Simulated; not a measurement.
# Vibrational modes of BaAlSiH

BaAlSiH, trigonal, space group P3m1 (No. 156). Drawn is one of the zone-centre modes. The arrows give direction and relative size of each atom's displacement. Modes computed with LDA by linear response, at the computed lattice constants.

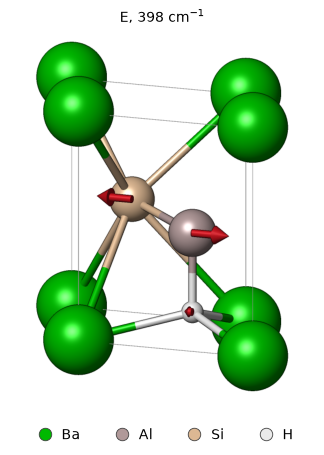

The E mode at 398 cm⁻¹ is twofold, so the motion can also point elsewhere; in it only Al, Si and H atoms move. It absorbs infrared light. For polar vibrations these are the transverse frequencies; the longitudinal partner, which the crystal's own electric field lifts, lies higher.

Whether BaAlSiH takes this structure at room conditions isn't tested here.

The run (DFPT phonons, LDA, BaAlSiH, 4 atoms, k-mesh 9×9×8, cutoff 420 eV) took 2.1 min on 2 threads of Arm Neoverse V2, shared host.
